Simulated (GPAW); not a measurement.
# The Al K edge of Al₂ZnSe₄, by direction of the field

Al₂ZnSe₄ (space group I4̄, No. 82), with a = 5.503 Å and c = 10.900 Å. Nearest to the absorbing atom are four Se at 2.38 Å. GPAW gave the spectrum, with LDA and dipole transitions into the empty bands. One of the 7 atoms of the repeated cell carries a full core hole. Each line is drawn as a Gaussian of 0.9 eV full width that widens to 3.5 eV at 25 eV.

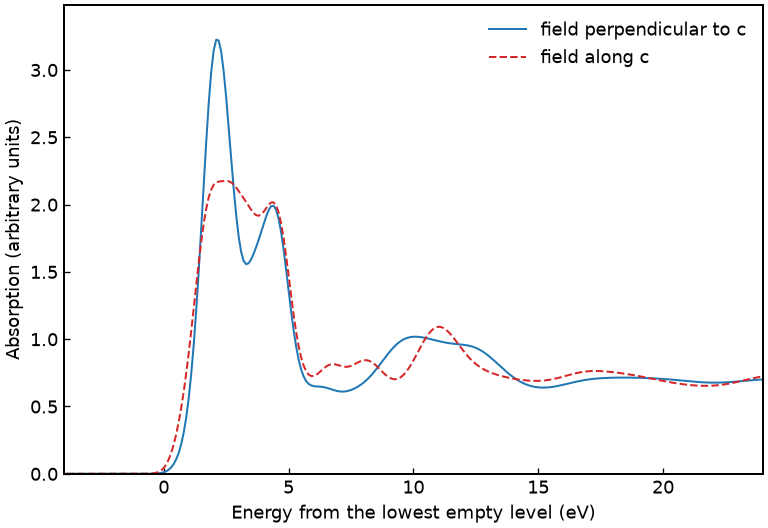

The highest maximum belongs to the field perpendicular to c, at 2.1 eV; the curve for the field along c peaks at 2.5 eV with 67 % of that height. The 1s level is round, so the dependence on direction comes from the empty p states alone. The cell is small for a core hole: its images are 5.5 Å away. This is one of two inequivalent Al sites, and a measured spectrum would be the sum over all.

Unless a measurement is named, the values are calculated.

Measured cost of the runs behind these results (GPAW, LDA, Al2ZnSe4, 7 atoms, cutoff 430 eV), all on 4 MPI ranks of Arm Neoverse V1, shared host:

| run | k-mesh | spectrum's k-mesh | empty bands | core hole | wall time |
| --- | --- | --- | --- | --- | --- |
| SCF | 6×6×6 | – | – | – | 35 s |
| core-level spectrum | 4×4×4 | 5×5×5 | 101 | FCH | 73 s |
